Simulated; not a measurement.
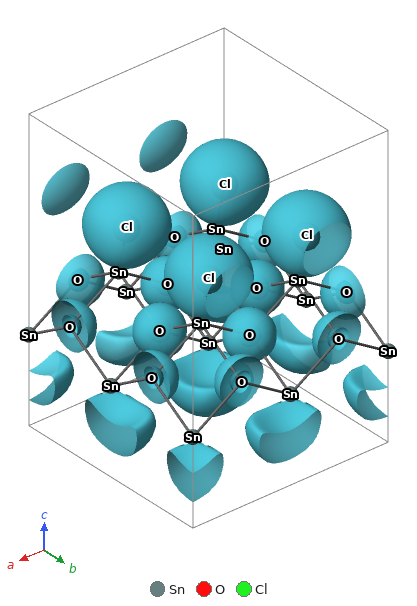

*Sn₂ClO₂ (slab). Isosurface of the ELF at 0.7 (cyan), seen at an oblique angle. Only the valence region is drawn (cores and ρ < 0.01 e/Å³ removed). Sticks mark near contacts.*

A point of a scan over the structure, not its minimum; not relaxed (largest force 0.4 eV/Å); PAW files of the earlier set (soft_1); spin-polarised.

Computed with DFT PBE+D3(BJ), scalar-relativistic, plane waves, PAW.

Core electrons are frozen (PAW), and the valence fields are smoothed inside the atomic spheres.

```cif
data_structure
_symmetry_space_group_name_H-M 'P 1'
_symmetry_Int_Tables_number 1
_cell_length_a 3.8202
_cell_length_b 3.8202
_cell_length_c 17.8630
_cell_angle_alpha 90.000
_cell_angle_beta 90.000
_cell_angle_gamma 90.000
_cell_volume 260.69
loop_
_atom_site_label
_atom_site_type_symbol
_atom_site_fract_x
_atom_site_fract_y
_atom_site_fract_z
_atom_site_occupancy
Sn1 Sn 0.99995 0.99995 0.22393 1
O1 O 0.99995 0.49995 0.29007 1
O2 O 0.49995 0.99995 0.29007 1
Sn2 Sn 0.49995 0.49995 0.35621 1
Cl1 Cl 0.62495 0.74995 0.47932 1
```

Where are the electrons localised?

Answer. At this value the surface marks out one lobe on Sn, pointing away from the bonds (lone pairs), one region wrapped around Cl (its valence shell) and two regions wrapped around O (the valence shell of each), counted in one cell of 5 atoms. Counts are for one cell; the picture repeats the cell along the surface. Profiles from the grid: Sn–O (2.25 Å): the ELF peaks at about 0.85 in the valence shell of O, 0.6 Å from its nucleus, and is about 0.20 at the midpoint (no shared electron pair shows on this line). Sn–Cl (2.44 Å): the ELF peaks at about 0.80 in the valence shell of Cl, 0.8 Å from its nucleus, and is about 0.40 at the midpoint.

Time and hardware: a run of the PBE+D3(BJ) relaxation behind this (5 atoms in its input) took 2.6 min on one thread of Arm Neoverse V1, with a peak memory of 0.61 GiB. The command was `dft run input.yaml --threads 1 --pin off --max-ram 3072MiB --backend cpu --events-out ev --progress --plain --runs-dir out`. The host was shared, and the program was a development build.
